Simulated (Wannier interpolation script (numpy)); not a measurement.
# Spin Hall conductivity of TiAu

TiAu in the tetragonal space group P4/nmm, a = 3.322 Å and c = 6.103 Å. Bands with spin–orbit coupling from PBE in the unnamed code were turned into Wannier functions on 4 × 4 × 3 k-points and interpolated to 48 × 48 × 36 for the sum, with Fermi occupations at 300 K. In σ^z_xy the upper letter is the direction of the spin, the lower ones those of current and field. The unit, (ħ/e) S/cm, gives half the numbers of ħ/2e. Here x lies along a and z along c.

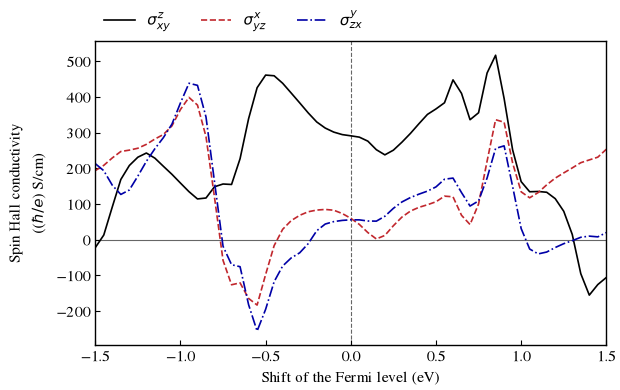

The component σ^z_xy of the neutral crystal, at zero shift, is 291 (ħ/e) S/cm. Within 0.1 eV to either side it stays between 276 and 301 (ħ/e) S/cm. σ^z_xy changes sign at about −1.45 and +1.30 eV. σ^z_xy lies farthest from zero at +0.85 eV, with 517 (ħ/e) S/cm. Quantum ESPRESSO, with its own potentials, gives 288 (ħ/e) S/cm for the same cell (σ^z_xy). Small kinks in the curve can come from the finite mesh. The other components shown are σ^x_yz = 60 and σ^y_zx = 56 (ħ/e) S/cm at the Fermi level, so the response depends on how spin and current lie to the crystal axes. The shift moves the filling alone; the bands stay those of the pure crystal. Impurity scattering (skew scattering, side jump) isn't included. Whether TiAu takes this structure at room conditions isn't tested here.

Unless a measurement is named, the values are calculated.

Cost of the run (Wannier interpolation script, sums over meshes up to 48×48×36, PBE, spin-orbit, TiAu, 4 atoms, k-mesh 4×4×3, cutoff 420 eV): 2.4 min of wall time on 4 threads of Arm Neoverse V1, shared host. The earlier runs whose files it reads are not counted.
